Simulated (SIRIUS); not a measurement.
System: MgO, space group Fm-3m (No. 225).

Structure:
```yaml
crystal:
  lattice:
    - [0.00000, 2.09700, 2.09700]
    - [2.09700, 0.00000, 2.09700]
    - [2.09700, 2.09700, 0.00000]
  atoms:
    - { symbol: Mg, position: [0.00000, 0.00000, 0.00000] }
    - { symbol: O, position: [0.50000, 0.50000, 0.50000] }
```

How it was computed, with SIRIUS 7.12.0: all-electron LAPW DFT, no spin polarisation; energies at scaled volumes of the given cell, shape and fractions fixed, counted from the fit's minimum, third-order Birch-Murnaghan fit. Level: PBEsol.

| setting | value |
| --- | --- |
| k mesh | 11×11×11 |
| occupations | Fermi–Dirac |
| smearing width | 0.05 eV |
| potentials | all electron FP LAPW |
| program settings | basis apw+lo standard, gk cutoff 4.62 1/bohr, pw cutoff 24 1/bohr |

Predict the energy against volume. The volume takes the values 8.6681, 8.8525, 9.0370, 9.2214, 9.4058, 9.5902, 9.7747 Å³/atom.

A third-order Birch–Murnaghan fit gives V0 = 9.35 Å³/atom, B0 = 158 GPa and B′ = 3.9. The energy is 27.88 meV/atom at volume 8.6681 Å³/atom and 8.77 meV/atom at 9.7747 Å³/atom; the lowest computed point is at volume 9.4058 Å³/atom (0.16 meV/atom), and no other minimum shows.

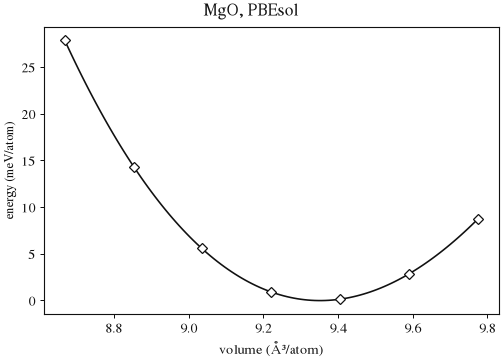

Run time: the PBEsol equation of state behind this (2 atoms in its input) took 5.1 min on one thread of AMD EPYC 7B13 (Zen 3). The host was shared, so the time is rough.
